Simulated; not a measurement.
# CoC2S2N2: parallel and opposed starts, part 2 of 3

A self-consistent run ends on one state, which hangs on the start. Several orders of CoC2S2N2 are therefore started and their energies compared.

Plane-wave spin-polarised DFT; first run at PBEsol with U = 3.5 eV on Co d; each input names its own settings.

So far, largest site moment (μB): step 2 (start 1: ferro +) 2.43; step 3 (order 2, typed as antiferro q=(0,1/2,0) +−) 2.42.

## Step 4: Run 3 (antiferro q=(1/2,1/2,0) +−)

Level of this step: PBEsol with U = 3.5 eV on Co d; plane-wave spin-polarised DFT, collinear, default PAW files, self-consistent single point.

The density is converged from the given moments; the state reached depends on that start.

To compare like with like, the orbital state of the lowest run so far is carried over.

The cell is doubled to 14 atoms to hold this order.

This run holds the same structure in another cell (a 5.616 → 11.232 Å, b 11.232 → 10.596 Å, α 104.9 → 105.9°, γ 38.7 → 19.4°).

input.yaml

```yaml
crystal:
  lattice:
    - [10.5959, -3.72504, 0.0]
    - [10.5959, 0.0, 0.0]
    - [-1.6852909824, 0.0, 5.9311870941]
  atoms:
    - { symbol: Co, position: [0.0, 0.0, 0.0], spin: 3.0 }
    - { symbol: Co, position: [0.5, 0.0, 0.0], spin: -3.0 }
    - { symbol: C, position: [0.0, 0.76443, 0.21862] }
    - { symbol: C, position: [0.5, 0.76443, 0.21862] }
    - { symbol: C, position: [0.0, 0.23557, 0.78138] }
    - { symbol: C, position: [0.5, 0.23557, 0.78138] }
    - { symbol: S, position: [0.0, 0.61852, 0.26806] }
    - { symbol: S, position: [0.5, 0.61852, 0.26806] }
    - { symbol: S, position: [0.0, 0.38148, 0.73194] }
    - { symbol: S, position: [0.5, 0.38148, 0.73194] }
    - { symbol: "N", position: [0.0, 0.86195, 0.17294] }
    - { symbol: "N", position: [0.5, 0.86195, 0.17294] }
    - { symbol: "N", position: [0.0, 0.13805, 0.82706] }
    - { symbol: "N", position: [0.5, 0.13805, 0.82706] }
magnetization:
  spin_polarized: true
kpoints:
  mp_grid: { grid: [5, 10, 6] }
hamiltonian:
  xc: pbesol
  hubbard:
    occupation_matrices:
      a0_more:
        matrix:
          - [0.9953, 0.0005, 0.0, 0.0045, 0.0001]
          - [0.0005, 0.9911, 0.0, -0.004, 0.0]
          - [0.0, 0.0, 0.9913, -0.0003, -0.0036]
          - [0.0045, -0.004, -0.0003, 0.9868, -0.0003]
          - [0.0001, 0.0, -0.0036, -0.0003, 0.9909]
      a0_less:
        matrix:
          - [0.0513, -0.0284, 0.0111, -0.0022, 0.0089]
          - [-0.0284, 0.6156, 0.0016, -0.3893, -0.0019]
          - [0.0111, 0.0016, 0.6003, -0.0014, 0.3854]
          - [-0.0022, -0.3893, -0.0014, 0.5738, 0.0023]
          - [0.0089, -0.0019, 0.3854, 0.0023, 0.5745]
    sites:
      - { site: 0, l: d, u_eff: 3.5, starting_ns: [{ spin: up, occupation_matrix: a0_more }, { spin: down, occupation_matrix: a0_less }] }
      - { site: 1, l: d, u_eff: 3.5, starting_ns: [{ spin: up, occupation_matrix: a0_less }, { spin: down, occupation_matrix: a0_more }] }
    projectors: ortho-atomic
scf:
  occupations: { method: fermi_dirac, width: 0.05 }
  lower_state_search: "off"
checkpoint:
  write: ground.run
  compress: false
  write_wavefunctions: false
  write_every: 100000
```

Command:

```sh
$ dft run input.yaml --threads 8 --pin off --max-ram 15360MiB --backend cpu --events-out ev --progress --plain --runs-dir out
```

Numbers of over 12 decimals in the logs are rounded to 6 here.

What it wrote:

```text
Warning: crystal.symmetry: narrowed to the stabiliser of the occupation matrices — unitary ops 4 → 2, anti-unitary 4 → 2; lowered by the specified shells (site 0, l: d), (site 1, l: d); largest admitted image defect 4.4e-16, smallest excluded 2.2e-2 — at a splitting's scale: the group the occupation matrices' own texture admits
[...]
Crystal: 14 atoms, lattice volume = 234.105 Å³
[...]
Free energy (F): -16219.568187 eV
[...]
Internal energy: -16219.568187 eV  (E = F + TS)
E sigma→0 (E₀):  -16219.568187 eV
Entropy (-TS):   -0.000000 eV (-0.000 meV/atom)
Fermi energy:    4.435564 eV
[...]
--- Specified on-site occupations, and those of the state reported ---
  electrons in the specified blocks: 14.7418 specified, 14.7461 found
[...]
Occupation matrices written to <dir>
[key lines of the parts left out:]
SCF converged after 30 iterations
Magnetization: 0.0000 μB (47.0000 up, 47.0000 down)
```

The job ended after 49 s (8 threads of Arm Neoverse V2, shared host; peak memory 3.7 GiB).

Site moment by atom:

```
atom  site moment (μB)
 Co1              2.42
 Co2             -2.42
  C3              0.00
  C4              0.00
  C5              0.00
  C6              0.00
  S7             -0.03
  S8              0.03
  S9             -0.03
 S10              0.03
 N11              0.00
 N12              0.00
 N13              0.00
 N14              0.00
```

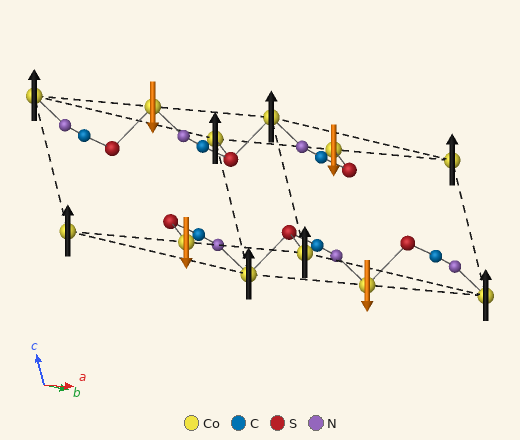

Site moment as arrows, the longest 2.42 μB. Up and down stand for the sign. Arrows give size and sign along the axis of quantisation, drawn up and down the page. The two directions have two colours. Bonds to atoms that aren't drawn are left out. Some periodic images of atoms are drawn too.

The run ends antiferromagnetic, with moments up to 2.42 μB, 0.780 meV an atom below the first run in free energy.

## Step 5: Run 4 (antiferro q=(0,0,1/2) +−)

To compare like with like, the orbital state of the lowest run so far is carried over.

The cell is doubled to 14 atoms to hold this order.

This run holds the same structure in another cell (a 11.232 → 5.616 Å, b 10.596 → 5.616 Å, c 6.166 → 12.332 Å, α 105.9 → 104.9°, γ 19.4 → 38.7°).

input.yaml

```yaml
crystal:
  lattice:
    - [5.29795, -1.86252, 0.0]
    - [5.29795, 1.86252, 0.0]
    - [-3.3705819648, 0.0, 11.8623741882]
  atoms:
    - { symbol: Co, position: [0.0, 0.0, 0.0], spin: 3.0 }
    - { symbol: Co, position: [0.0, 0.0, 0.5], spin: -3.0 }
    - { symbol: C, position: [0.76443, 0.76443, 0.10931] }
    - { symbol: C, position: [0.76443, 0.76443, 0.60931] }
    - { symbol: C, position: [0.23557, 0.23557, 0.39069] }
    - { symbol: C, position: [0.23557, 0.23557, 0.89069] }
    - { symbol: S, position: [0.61852, 0.61852, 0.13403] }
    - { symbol: S, position: [0.61852, 0.61852, 0.63403] }
    - { symbol: S, position: [0.38148, 0.38148, 0.36597] }
    - { symbol: S, position: [0.38148, 0.38148, 0.86597] }
    - { symbol: "N", position: [0.86195, 0.86195, 0.08647] }
    - { symbol: "N", position: [0.86195, 0.86195, 0.58647] }
    - { symbol: "N", position: [0.13805, 0.13805, 0.41353] }
    - { symbol: "N", position: [0.13805, 0.13805, 0.91353] }
magnetization:
  spin_polarized: true
kpoints:
  mp_grid: { grid: [10, 10, 3] }
hamiltonian:
  xc: pbesol
  hubbard:
    occupation_matrices:
      a0_more:
        matrix:
          - [0.9953, 0.0004, 0.0, 0.0045, 0.0]
          - [0.0004, 0.9915, 0.0, -0.004, 0.0]
          - [0.0, 0.0, 0.9908, 0.0, -0.0038]
          - [0.0045, -0.004, 0.0, 0.9866, 0.0]
          - [0.0, 0.0, -0.0038, 0.0, 0.9904]
      a0_less:
        matrix:
          - [0.0528, -0.0578, 0.0005, 0.0227, 0.0006]
          - [-0.0578, 0.6186, 0.0003, -0.3877, 0.0]
          - [0.0005, 0.0003, 0.5912, 0.0, 0.385]
          - [0.0227, -0.3877, 0.0, 0.5674, 0.0002]
          - [0.0006, 0.0, 0.385, 0.0002, 0.5884]
    sites:
      - { site: 0, l: d, u_eff: 3.5, starting_ns: [{ spin: up, occupation_matrix: a0_more }, { spin: down, occupation_matrix: a0_less }] }
      - { site: 1, l: d, u_eff: 3.5, starting_ns: [{ spin: up, occupation_matrix: a0_less }, { spin: down, occupation_matrix: a0_more }] }
    projectors: ortho-atomic
scf:
  occupations: { method: fermi_dirac, width: 0.05 }
  lower_state_search: "off"
checkpoint:
  write: ground.run
  compress: false
  write_wavefunctions: false
  write_every: 100000
```

What it wrote:

```text
[...]
Crystal: 14 atoms, lattice volume = 234.105 Å³
Basis set: ecut = 420 eV, 4595 PW (Γ)
Bands: 64, of which v1, the nominal top of the filled ones, is band 47 counted from 1 (46 counted from 0)
Symmetry: 2 space group operations
k-points: 152 of 300
[...]
Starting moments: Σ|m| = 6 μB on 2 of 14 sites
[...]
Free energy (F): -16219.561593 eV
[...]
Internal energy: -16219.561592 eV  (E = F + TS)
E sigma→0 (E₀):  -16219.561593 eV
Entropy (-TS):   -0.000000 eV (-0.000 meV/atom)
Fermi energy:    4.387386 eV
[...]
--- Specified on-site occupations, and those of the state reported ---
  electrons in the specified blocks: 14.7460 specified, 14.7406 found
[...]
Occupation matrices written to <dir>
[key lines of the parts left out:]
SCF converged after 27 iterations
Magnetization: 0.0000 μB (47.0000 up, 47.0000 down)
```

Run time: 39 s. Hardware: 8 threads; peak memory 3.6 GiB.

The run ends antiferromagnetic, with moments up to 2.43 μB, 0.309 meV an atom below the first run in free energy.

## Step 6: Order 5, typed as antiferro q=(1/2,1/2,1/2) +−

The shells start from the occupation matrices of the lowest run so far, in the hope that the orders share one orbital state.

The cell is doubled to 14 atoms to hold this order.

This run holds the same structure in another cell (a 5.616 → 11.232 Å, b 5.616 → 10.596 Å, c 12.332 → 7.190 Å, α 104.9 → 59.8°, β 104.9 → 56.0°, γ 38.7 → 19.4°).

input.yaml, the sections that differ from step 5:

```yaml
crystal:
  lattice:
    - [10.5959, -3.72504, 0.0]
    - [10.5959, 0.0, 0.0]
    - [3.6126590176, -1.86252, 5.9311870941]
  atoms:
    - { symbol: Co, position: [0.0, 0.0, 0.0], spin: 3.0 }
    - { symbol: Co, position: [0.5, 0.0, 0.0], spin: -3.0 }
    - { symbol: C, position: [0.89069, 0.76443, 0.21862] }
    - { symbol: C, position: [0.39069, 0.76443, 0.21862] }
    - { symbol: C, position: [0.60931, 0.23557, 0.78138] }
    - { symbol: C, position: [0.10931, 0.23557, 0.78138] }
    - { symbol: S, position: [0.86597, 0.61852, 0.26806] }
    - { symbol: S, position: [0.36597, 0.61852, 0.26806] }
    - { symbol: S, position: [0.63403, 0.38148, 0.73194] }
    - { symbol: S, position: [0.13403, 0.38148, 0.73194] }
    - { symbol: "N", position: [0.91353, 0.86195, 0.17294] }
    - { symbol: "N", position: [0.41353, 0.86195, 0.17294] }
    - { symbol: "N", position: [0.58647, 0.13805, 0.82706] }
    - { symbol: "N", position: [0.08647, 0.13805, 0.82706] }
kpoints:
  mp_grid: { grid: [9, 9, 9] }
# magnetization, hamiltonian, scf, checkpoint: as in step 5
```

What it wrote:

```text
[...]
Free energy (F): -16219.564054 eV
[...]
Internal energy: -16219.564054 eV  (E = F + TS)
E sigma→0 (E₀):  -16219.564054 eV
Entropy (-TS):   -0.000000 eV (-0.000 meV/atom)
Fermi energy:    4.438837 eV
[...]
--- Specified on-site occupations, and those of the state reported ---
  electrons in the specified blocks: 14.7460 specified, 14.7443 found
[...]
Occupation matrices written to <dir>
[key lines of the parts left out:]
SCF converged after 22 iterations
Magnetization: 0.0000 μB (47.0000 up, 47.0000 down)
```

Wall time 82 s (8 threads); peak memory 7.2 GiB.

The run ends antiferromagnetic, with moments up to 2.42 μB, 0.485 meV an atom below the first run in free energy.

## Step 7: Order 6, typed as antiferro q=(0,1/2,1/2) +−

The shells start from the occupation matrices of the lowest run so far, in the hope that the orders share one orbital state.

This order needs a doubled cell of 14 atoms.

This run holds the same structure in another cell (a 11.232 → 5.616 Å, b 10.596 → 11.232 Å, α 59.8 → 56.0°, β 56.0 → 67.2°, γ 19.4 → 38.7°).

input.yaml, the sections that differ from step 6:

```yaml
crystal:
  lattice:
    - [5.29795, -1.86252, 0.0]
    - [10.5959, 3.72504, 0.0]
    - [3.6126590176, 1.86252, 5.9311870941]
  atoms:
    - { symbol: Co, position: [0.0, 0.0, 0.0], spin: 3.0 }
    - { symbol: Co, position: [0.0, 0.5, 0.0], spin: -3.0 }
    - { symbol: C, position: [0.76443, 0.272905, 0.21862] }
    - { symbol: C, position: [0.76443, 0.772905, 0.21862] }
    - { symbol: C, position: [0.23557, 0.727095, 0.78138] }
    - { symbol: C, position: [0.23557, 0.227095, 0.78138] }
    - { symbol: S, position: [0.61852, 0.17523, 0.26806] }
    - { symbol: S, position: [0.61852, 0.67523, 0.26806] }
    - { symbol: S, position: [0.38148, 0.82477, 0.73194] }
    - { symbol: S, position: [0.38148, 0.32477, 0.73194] }
    - { symbol: "N", position: [0.86195, 0.344505, 0.17294] }
    - { symbol: "N", position: [0.86195, 0.844505, 0.17294] }
    - { symbol: "N", position: [0.13805, 0.655495, 0.82706] }
    - { symbol: "N", position: [0.13805, 0.155495, 0.82706] }
kpoints:
  mp_grid: { grid: [9, 5, 5] }
# magnetization, hamiltonian, scf, checkpoint: as in step 6
```

What it wrote:

```text
[...]
Crystal: 14 atoms, lattice volume = 234.105 Å³
Basis set: ecut = 420 eV, 4567 PW (Γ)
Bands: 64, of which v1, the nominal top of the filled ones, is band 47 counted from 1 (46 counted from 0)
Symmetry: 2 space group operations
[...]
k-points: 113 of 225
[...]
Starting moments: Σ|m| = 6 μB on 2 of 14 sites
[...]
Free energy (F): -16219.563416 eV
[...]
Internal energy: -16219.563416 eV  (E = F + TS)
E sigma→0 (E₀):  -16219.563416 eV
Entropy (-TS):   -0.000000 eV (-0.000 meV/atom)
Fermi energy:    4.372636 eV
[...]
--- Specified on-site occupations, and those of the state reported ---
  electrons in the specified blocks: 14.7460 specified, 14.7417 found
[...]
Occupation matrices written to <dir>
[key lines of the parts left out:]
SCF converged after 26 iterations
Magnetization: 0.0000 μB (47.0000 up, 47.0000 down)
```

Elapsed: 30 s, on 8 threads; peak memory 3 GiB.

The run ends antiferromagnetic, with moments up to 2.42 μB, 0.439 meV an atom below the first run in free energy.

## Step 8: Start 7: antiferro q=(0,1/2,0) +−

An open shell under U can end in several orbital states, so this order is run again from the occupation matrices of the lowest run so far.

input.yaml, the sections that differ from step 7:

```yaml
crystal:
  lattice:
    - [5.29795, -1.86252, 0.0]
    - [10.5959, 3.72504, 0.0]
    - [-1.6852909824, 0.0, 5.9311870941]
  atoms:
    - { symbol: Co, position: [0.0, 0.0, 0.0], spin: 3.0 }
    - { symbol: Co, position: [0.0, 0.5, 0.0], spin: -3.0 }
    - { symbol: C, position: [0.76443, 0.382215, 0.21862] }
    - { symbol: C, position: [0.76443, 0.882215, 0.21862] }
    - { symbol: C, position: [0.23557, 0.117785, 0.78138] }
    - { symbol: C, position: [0.23557, 0.617785, 0.78138] }
    - { symbol: S, position: [0.61852, 0.30926, 0.26806] }
    - { symbol: S, position: [0.61852, 0.80926, 0.26806] }
    - { symbol: S, position: [0.38148, 0.19074, 0.73194] }
    - { symbol: S, position: [0.38148, 0.69074, 0.73194] }
    - { symbol: "N", position: [0.86195, 0.430975, 0.17294] }
    - { symbol: "N", position: [0.86195, 0.930975, 0.17294] }
    - { symbol: "N", position: [0.13805, 0.069025, 0.82706] }
    - { symbol: "N", position: [0.13805, 0.569025, 0.82706] }
kpoints:
  mp_grid: { grid: [10, 5, 6] }
# magnetization, hamiltonian, scf, checkpoint: as in step 7
```

What it wrote:

```text
[...]
Crystal: 14 atoms, lattice volume = 234.105 Å³
Basis set: ecut = 420 eV, 4569 PW (Γ)
Bands: 64, of which v1, the nominal top of the filled ones, is band 47 counted from 1 (46 counted from 0)
Symmetry: 2 space group operations
[...]
k-points: 152 of 300
[...]
Starting moments: Σ|m| = 6 μB on 2 of 14 sites
[...]
Free energy (F): -16219.563430 eV
[...]
Internal energy: -16219.563430 eV  (E = F + TS)
E sigma→0 (E₀):  -16219.563430 eV
Entropy (-TS):   -0.000000 eV (-0.000 meV/atom)
Fermi energy:    4.372357 eV
[...]
--- Specified on-site occupations, and those of the state reported ---
  electrons in the specified blocks: 14.7460 specified, 14.7417 found
[...]
Occupation matrices written to <dir>
[key lines of the parts left out:]
SCF converged after 26 iterations
Magnetization: 0.0000 μB (47.0000 up, 47.0000 down)
```

Elapsed: 41 s, on 8 threads; peak memory 3.7 GiB.

The run ends antiferromagnetic, with moments up to 2.42 μB, 0.440 meV an atom below the first run in free energy.

It ends on the same state as the earlier run of this order.

[end of part 2 of 3]

[Logs and program files are shortened in this print: banners, set-up blocks, solver, clock and traceback lines can be left out without a mark of their own.]

[Logs are printed without paths, hosts, clocks, repeated set-up lines and the standing remarks that a program may print on its own settings, such as how far it seeks lower states.]

[Hosts, paths, dates, database ids (printed as entryN), source tags and the programs' standing remarks are cut or masked in the printed files.]

[Where a cell is said to come from a database of computed structures, the database is the Materials Project.]
